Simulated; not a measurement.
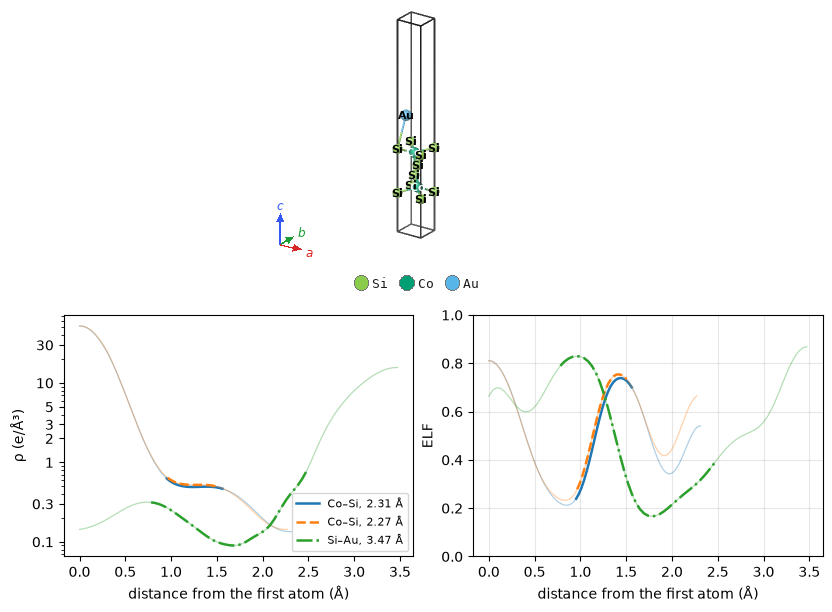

The picture shows: Co2Si4Au (slab). Valence pseudo-density and ELF along straight lines between neighbouring atoms. Thin, pale parts lie inside the atomic spheres. The structure is drawn too.

A point of a scan over the structure, not its minimum; not relaxed (largest force 0.6 eV/Å); computed without spin polarisation; PAW files of the earlier set (soft_1).

These are results of DFT PBE+D3(BJ), scalar-relativistic, plane waves, PAW, not measurements.

The density is the valence pseudo-density of a PAW calculation; it isn't the true density close to the nuclei.

What can be read from the curves?

Answer. Co–Si (2.31 Å): the density is about 0.5 e/Å³ at the midpoint; the ELF peaks at about 0.75 in the valence shell of Si, 0.9 Å from its nucleus, and is about 0.50 at the midpoint.
Co–Si (2.27 Å): the density is about 0.53 e/Å³ at the midpoint; the ELF peaks at about 0.75 in the valence shell of Si, 0.9 Å from its nucleus, and is about 0.50 at the midpoint.
Si–Au (3.47 Å): ρ is about 0.09 e/Å³ halfway; the ELF peaks at about 0.85 in the valence shell of Si, 1.0 Å from its nucleus, and drops to about 0.15 between the two atoms.

Time and hardware: a run of the PBE+D3(BJ) single point behind this (7 atoms in its input) took 55 s of wall time on one thread of Arm Neoverse V1, with a peak memory of 0.52 GiB. The command was `dft run input.yaml --threads 1 --pin off --max-ram 3072MiB --backend cpu --events-out ev --progress --plain --runs-dir out`. The host was shared, and the program was a development build.
